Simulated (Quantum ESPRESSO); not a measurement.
**Monolayer T-SnS2, strain +2 %: surface electronic structure**

Wanted: the bands by layer, the work function or ionisation potential, and valence spectra of monolayer T-SnS2, strain +2 %. Spin–orbit coupling is left out of the bands unless a step names it.

Calculated with Quantum ESPRESSO 7.5; DFT, PBEsol, plane waves, ultrasoft GBRV pseudopotentials, scalar-relativistic.

**1. Set-up**

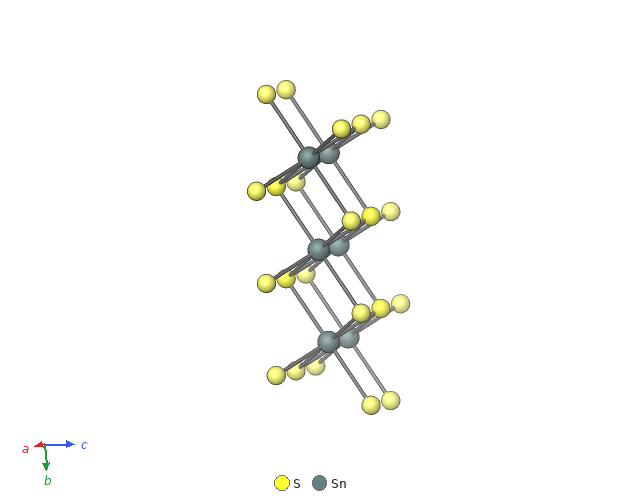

The cell as given, from the side, with the c axis across the page (sulfur yellow, tin teal). 1×2×1 cells are drawn. Some periodic images of atoms are drawn too.

The cell holds 3 atoms: 2 S and 1 Sn. Its edges and angles: a = 3.712 Å, b = 3.712 Å, c = 17.934 Å, α = 90.0°, β = 90.0°, γ = 120.0°. It derives from SnS2. How the cell was made: sheets cut from a layered crystal; 1 sheet; biaxial strain (%): 2. Regions: L1, 1 atom (1 S); L2, 1 atom (1 Sn); L3, 1 atom (1 S). Vacuum lies along c.

**2. Relaxation**

The cut or typed positions aren't at rest, and spectra shift with geometry, so the relaxation comes first. A dispersion term is on.

File relax.in:

```
&control
  calculation = 'relax'
  prefix = 'pes'
  outdir = './tmp'
  pseudo_dir = './pp'
  tprnfor = .true.
  nstep = 45
  forc_conv_thr = 0.00117
/
&system
  ibrav = 0
  nat = 3
  ntyp = 2
  ecutwfc = 40.0
  ecutrho = 200.0
  occupations = 'smearing'
  nbnd = 21
  smearing = 'fd'
  degauss = 0.00147
  vdw_corr = 'dft-d3'
  dftd3_version = 4
/
&electrons
  conv_thr = 1.8e-08
  mixing_beta = 0.3
  electron_maxstep = 120
  mixing_mode = 'local-TF'
/
&ions
/
ATOMIC_SPECIES
S 32.0600 s_pbesol_v1.4.uspp.F.UPF
Sn 118.7100 sn_pbesol_v1.4.uspp.F.UPF
CELL_PARAMETERS angstrom
 3.711780000 0.000000000 0.000000000
 -1.855890000 3.214495773 0.000000000
 0.000000000 0.000000000 17.934000000
ATOMIC_POSITIONS crystal
S 0.333333333 0.666666667 0.581799933
Sn 0.000000000 0.000000000 0.500000000
S 0.666666667 0.333333333 0.418200067
K_POINTS automatic
6 6 1 0 0 0
```

Launch:

```console
$ OMP_NUM_THREADS=1 mpirun -n 4 pw.x -nk 4 -in relax.in > relax.out
```

The program printed:

```text
Program PWSCF v.7.5 starts

     This program is part of the open-source Quantum ESPRESSO suite
     for quantum simulation of materials; please cite
         "P. Giannozzi et al., J. Phys.:Condens. Matter 21 395502 (2009);
         "P. Giannozzi et al., J. Phys.:Condens. Matter 29 465901 (2017);
         "P. Giannozzi et al., J. Chem. Phys. 152 154105 (2020);
          URL
     in publications or presentations arising from this work. More details at

     Parallel version (MPI & OpenMP), running on       4 processor cores
     Number of MPI processes:                 4
     Threads/MPI process:                     1

     MPI processes distributed on     1 nodes
     56611 MiB available memory on the printing compute node when the environment starts

     Current dimensions of program PWSCF are:
     Max number of different atomic species (ntypx) = 10
     Max number of k-points (npk) =  40000
     Max angular momentum in pseudopotentials (lmaxx) =  4
     Message from routine setup:
     using ibrav=0 with symmetry is DISCOURAGED, use correct ibrav instead

     K-points division:     npool     =       4
     Subspace diagonalization in iterative solution of the eigenvalue problem:
     a serial algorithm will be used

     G-vector sticks info
     --------------------
     sticks:   dense  smooth     PW     G-vecs:    dense   smooth      PW
     Sum         673     547    163                68961    49283    8121

     Using Slab Decomposition

     bravais-lattice index     =            0
     lattice parameter (alat)  =       7.0142  a.u.
     unit-cell volume          =    1444.0055 (a.u.)^3
     number of atoms/cell      =            3
     number of atomic types    =            2
     number of electrons       =        26.00
     number of Kohn-Sham states=           21
     kinetic-energy cutoff     =      40.0000  Ry
     charge density cutoff     =     200.0000  Ry
     scf convergence threshold =      1.8E-08
     mixing beta               =       0.3000
     number of iterations used =            8  local-TF  mixing
     energy convergence thresh.=      1.0E-04
     force convergence thresh. =      1.2E-03
     Exchange-correlation= SLA  PW   PSX  PSC
                           (   1   4  10   8   0   0   0)
     nstep                     =           45

     celldm(1)=   7.014248  celldm(2)=   0.000000  celldm(3)=   0.000000
     celldm(4)=   0.000000  celldm(5)=   0.000000  celldm(6)=   0.000000

     crystal axes: (cart. coord. in units of alat)
               a(1) = (   1.000000   0.000000   0.000000 )
               a(2) = (  -0.500000   0.866025   0.000000 )
               a(3) = (   0.000000   0.000000   4.831644 )

     reciprocal axes: (cart. coord. in units 2 pi/alat)
               b(1) = (  1.000000  0.577350 -0.000000 )
               b(2) = (  0.000000  1.154701  0.000000 )
               b(3) = (  0.000000 -0.000000  0.206969 )

     PseudoPot. # 1 for S  read from file:
     ./pp/s_pbesol_v1.4.uspp.F.UPF
     Pseudo is Ultrasoft + core correction, Zval =  6.0
     Generated by new atomic code, or converted to UPF format
     Using radial grid of  907 points,  6 beta functions with:
                l(1) =   0
                l(2) =   0
                l(3) =   1
                l(4) =   1
                l(5) =   2
                l(6) =   2
     Q(r) pseudized with  8 coefficients,  rinner =    1.300   1.300   1.300
                                                       1.300   1.300

     PseudoPot. # 2 for Sn read from file:
     ./pp/sn_pbesol_v1.4.uspp.F.UPF
     Pseudo is Ultrasoft + core correction, Zval = 14.0
     Generated by new atomic code, or converted to UPF format
     Using radial grid of  891 points,  6 beta functions with:
                l(1) =   0
                l(2) =   0
                l(3) =   1
                l(4) =   1
                l(5) =   2
                l(6) =   2
     Q(r) pseudized with  8 coefficients,  rinner =    1.350   1.350   1.350
                                                       1.350   1.350

     atomic species   valence    mass     pseudopotential
     S                 6.00    32.06000     S ( 1.00)
     Sn               14.00   118.71000     Sn( 1.00)

     12 Sym. Ops., with inversion, found

   Cartesian axes

     site n.     atom                  positions (alat units)
         1        S      tau(   1) = (  -0.0000000   0.5773503   2.8110502  )
         2        Sn     tau(   2) = (   0.0000000   0.0000000   2.4158221  )
         3        S      tau(   3) = (   0.5000000   0.2886751   2.0205939  )

     --------------------------------------------
     DFT-D3 Dispersion Correction (3-body terms):
     --------------------------------------------
       Reference C6 values for interpolation:

         atom   Coordination number   C6
         S          0.000           268.01
         S          0.995           261.99
         S          1.990           251.62
         Sn         0.000          1255.14
         Sn         0.951          1084.09
         Sn         1.950          1010.83
         Sn         2.926           818.29
         Sn         3.912           672.20

       Values used:

         atom   Coordination number  R0_AB[au]  C6      C8
         S          2.974            3.128    251.62  12327.26
         Sn         6.755            3.957    672.20  84369.06
         S          2.974            3.128    251.62  12327.26

         Molecular C6 ( Ry / a.u.^6 ) =      3319.24

     number of k points=     7  Fermi-Dirac smearing, width (Ry)=  0.0015
                       cart. coord. in units 2pi/alat
        k(    1) = (   0.0000000   0.0000000   0.0000000), wk =   0.0555556
        k(    2) = (   0.0000000   0.1924501   0.0000000), wk =   0.3333333
        k(    3) = (   0.0000000   0.3849002   0.0000000), wk =   0.3333333
        k(    4) = (   0.0000000  -0.5773503   0.0000000), wk =   0.1666667
        k(    5) = (   0.1666667   0.2886751   0.0000000), wk =   0.3333333
        k(    6) = (   0.1666667   0.4811252   0.0000000), wk =   0.6666667
        k(    7) = (   0.3333333   0.5773503   0.0000000), wk =   0.1111111

     Dense  grid:    68961 G-vectors     FFT dimensions: (  32,  32, 160)

     Smooth grid:    49283 G-vectors     FFT dimensions: (  30,  30, 144)

     Estimated max dynamical RAM per process >     105.68 MB

     Estimated total dynamical RAM >     372.21 MB

     Initial potential from superposition of free atoms

     starting charge      24.9999, renormalised to      26.0000

     negative rho (up, down):  1.635E-04 0.000E+00
[...]
one-electron contribution =    -750.05191777 Ry
     hartree contribution      =     381.47350279 Ry
     xc contribution           =     -59.29031817 Ry
     ewald contribution        =     220.84988078 Ry
     DFT-D3 Dispersion         =      -0.03798190 Ry

     convergence has been achieved in   8 iterations

[...]
Forces acting on atoms (cartesian axes, Ry/au):

     atom    1 type  1   force =     0.00000000    0.00000000   -0.00183581
     atom    2 type  2   force =     0.00000000   -0.00000000    0.00000000
     atom    3 type  1   force =     0.00000000    0.00000000    0.00183581

     Total force =     0.002596     Total SCF correction =     0.000004
     Energy error            =      8.9E-05 Ry
     Gradient error          =      1.8E-03 Ry/Bohr

     number of scf cycles    =   4
     number of bfgs steps    =   3

     energy             old  =    -207.0567449970 Ry
     energy             new  =    -207.0568342642 Ry

     CASE: energy            _new < energy            _old

     new trust radius        =       0.0088200292 bohr
     new conv_thr            =       0.0000000002 Ry

ATOMIC_POSITIONS (crystal)
S                0.3333333330        0.6666666670        0.5806220739
Sn               0.0000000000        0.0000000000        0.5000000000
S                0.6666666670        0.3333333330        0.4193779261

     XML data file
     NEW-OLD atomic charge density approx. for the potential

[...]
total cpu time spent up to now is       38.6 secs

     per-process dynamical memory:    58.8 Mb

     Self-consistent Calculation

     iteration #  1     ecut=    40.00 Ry     beta= 0.30
     Davidson diagonalization with overlap
     ethr =  1.00E-06,  avg # of iterations =  4.9

     Threshold (ethr) on eigenvalues was too large:
     Diagonalizing with lowered threshold

     Davidson diagonalization with overlap
     ethr =  1.18E-08,  avg # of iterations =  5.0

     negative rho (up, down):  4.427E-05 0.000E+00

     total cpu time spent up to now is       40.4 secs

     total energy              =    -207.05685101 Ry
     estimated scf accuracy    <       0.00000347 Ry

     iteration #  2     ecut=    40.00 Ry     beta= 0.30
     Davidson diagonalization with overlap
     ethr =  1.34E-08,  avg # of iterations =  1.0

     negative rho (up, down):  4.383E-05 0.000E+00

     total cpu time spent up to now is       41.4 secs

     total energy              =    -207.05685005 Ry
     estimated scf accuracy    <       0.00000214 Ry

     iteration #  3     ecut=    40.00 Ry     beta= 0.30
     Davidson diagonalization with overlap
     ethr =  8.24E-09,  avg # of iterations =  2.0

     negative rho (up, down):  4.431E-05 0.000E+00

     total cpu time spent up to now is       42.4 secs

     total energy              =    -207.05685038 Ry
     estimated scf accuracy    <       0.00000004 Ry

     iteration #  4     ecut=    40.00 Ry     beta= 0.30
     Davidson diagonalization with overlap
     ethr =  1.40E-10,  avg # of iterations =  3.3

     negative rho (up, down):  4.481E-05 0.000E+00

     total cpu time spent up to now is       43.5 secs

     total energy              =    -207.05685039 Ry
     estimated scf accuracy    <       0.00000001 Ry

     iteration #  5     ecut=    40.00 Ry     beta= 0.30
     Davidson diagonalization with overlap
     ethr =  5.13E-11,  avg # of iterations =  2.0

     negative rho (up, down):  4.486E-05 0.000E+00

     total cpu time spent up to now is       44.5 secs

     total energy              =    -207.05685039 Ry
     estimated scf accuracy    <          5.3E-10 Ry

     iteration #  6     ecut=    40.00 Ry     beta= 0.30
     Davidson diagonalization with overlap
     ethr =  2.03E-12,  avg # of iterations =  5.3

     negative rho (up, down):  4.487E-05 0.000E+00

     total cpu time spent up to now is       45.7 secs

     total energy              =    -207.05685039 Ry
     estimated scf accuracy    <          3.6E-10 Ry

     iteration #  7     ecut=    40.00 Ry     beta= 0.30
     Davidson diagonalization with overlap
     ethr =  1.40E-12,  avg # of iterations =  2.0

     negative rho (up, down):  4.454E-05 0.000E+00

     total cpu time spent up to now is       46.4 secs

     End of self-consistent calculation

          k = 0.0000 0.0000 0.0000 (  6123 PWs)   bands (ev):

[...]
2.5707   3.7463   3.9233   4.7696   6.0073

          k = 0.0000 0.1925 0.0000 (  6136 PWs)   bands (ev):

[...]
3.1792   4.1022   4.2984   5.2051   5.3374

          k = 0.0000 0.3849 0.0000 (  6182 PWs)   bands (ev):

[...]
3.8889   4.5012   5.1762   5.7006   6.2688

          k = 0.0000-0.5774 0.0000 (  6176 PWs)   bands (ev):

   -23.4310 -23.3337 -23.3294 -23.2725 -23.2623 -14.2247 -13.6617  -9.4050
    -6.9313  -5.0096  -4.5721  -3.0766  -2.9361  -1.1448   2.0220   3.6946
     3.8999   3.9861   6.8638   6.9681   7.2513

          k = 0.1667 0.2887 0.0000 (  6173 PWs)   bands (ev):

   -23.3931 -23.3449 -23.3112 -23.3041 -23.2789 -15.1855 -13.7258  -8.2384
    -5.7745  -5.3245  -3.9240  -3.4511  -2.9145   0.1334   2.7333   3.2907
     3.6489   4.5010   5.0294   5.4158   5.6610

          k = 0.1667 0.4811 0.0000 (  6186 PWs)   bands (ev):

   -23.4116 -23.3485 -23.3172 -23.2842 -23.2682 -14.3147 -13.5593  -9.2937
    -6.6097  -5.6647  -4.8162  -3.4384  -2.9291  -0.2529   3.0910   3.5091
     4.1169   4.4133   6.1456   6.6433   6.7543

          k = 0.3333 0.5774 0.0000 (  6195 PWs)   bands (ev):

   -23.3822 -23.3822 -23.2930 -23.2930 -23.2794 -13.7219 -13.7219  -9.6605
    -6.2057  -6.2057  -5.7549  -3.2062  -3.2062   0.0563   3.6315   3.6315
     4.7657   5.6701   6.3188   6.3188   6.7843

     the Fermi energy is    -2.2619 ev

!    total energy              =    -207.05685039 Ry
     estimated scf accuracy    <          7.8E-11 Ry
     smearing contrib. (-TS)   =      -0.00000000 Ry
     internal energy E=F+TS    =    -207.05685039 Ry

     The total energy is F=E-TS. E is the sum of the following terms:
     one-electron contribution =    -750.89393850 Ry
     hartree contribution      =     381.89249252 Ry
     xc contribution           =     -59.29530895 Ry
     ewald contribution        =     221.27791213 Ry
     DFT-D3 Dispersion         =      -0.03800759 Ry

     convergence has been achieved in   7 iterations

     negative rho (up, down):  4.454E-05 0.000E+00

     Forces acting on atoms (cartesian axes, Ry/au):

     atom    1 type  1   force =    -0.00000000   -0.00000000    0.00001355
     atom    2 type  2   force =     0.00000000    0.00000000    0.00000000
     atom    3 type  1   force =     0.00000000   -0.00000000   -0.00001355

     Total force =     0.000019     Total SCF correction =     0.000003
     SCF correction compared to forces is large: reduce conv_thr to get better values
     Energy error            =      1.6E-05 Ry
     Gradient error          =      1.4E-05 Ry/Bohr

     bfgs converged in   5 scf cycles and   4 bfgs steps
     (criteria: energy <  1.0E-04 Ry, force <  1.2E-03 Ry/Bohr)

     End of BFGS Geometry Optimization

     Final energy             =    -207.0568503922 Ry

     File ./tmp/pes.bfgs deleted, as requested
Begin final coordinates

ATOMIC_POSITIONS (crystal)
S                0.3333333330        0.6666666670        0.5806220739
Sn               0.0000000000        0.0000000000        0.5000000000
S                0.6666666670        0.3333333330        0.4193779261
End final coordinates

     XML data file, charge density, pseudopotentials, collected wavefunctions

     Called by init_run:

     Called by electrons:

     Called by c_bands:

     Called by *egterg:

     Called by h_psi:
                                        0.00s GPU  (     401 calls)

     General routines

     Parallel routines

=------------------------------------------------------------------------------=
   JOB DONE.
=------------------------------------------------------------------------------=
```

It took 47 s on 4 MPI ranks of Arm Neoverse V1, shared host.

The steps of the relaxation:

```
step  energy less that of the first step (eV)  largest force (eV/Å)
   1                                   0.0000                0.2132
   2                                  -0.0017                0.1692
   3                                  -0.0031                0.1204
   4                                  -0.0043                0.0472
   5                                  -0.0045                0.0003
```

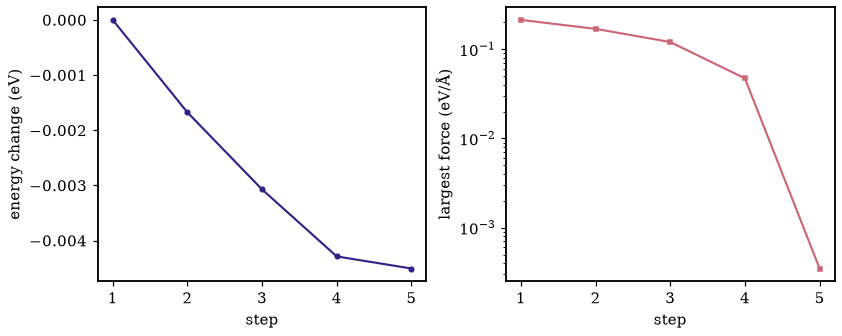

Energy and largest force along the relaxation.

The atoms that moved most (Å):

```
atom     dx     dy      dz  length
  S1  0.000  0.000  -0.021   0.021
  S3  0.000  0.000   0.021   0.021
```

Final coordinates:

```
CELL_PARAMETERS angstrom
3.71178 0.00000 0.00000
-1.85589 3.21449 0.00000
0.00000 0.00000 17.93400
ATOMIC_POSITIONS crystal
S 0.33333 0.66667 0.58062
Sn 0.00000 0.00000 0.50000
S 0.66667 0.33333 0.41938
```

Numbers from this step:

```yaml
free_energy: -2817.1520 eV
fermi_energy: -2.262 eV
gap_on_the_k_mesh: 1.580 eV
```

The relaxation ends 1.5 meV an atom lower, with a largest force of 3.5e-4 eV/Å.

(Part 1 of 3 ends here.)

[Logs are printed without paths, hosts, clocks, repeated set-up lines and the standing remarks that a program may print on its own settings, such as how far it seeks lower states.]

[Hosts, paths, dates, database ids (printed as entryN), source tags and the programs' standing remarks are cut or masked in the printed files.]

[Maps of the electrostatic potential energy from the unnamed code leave out the sawtooth potential of an applied field or a dipole correction, so their vacuum need not be flat; work functions include it.]
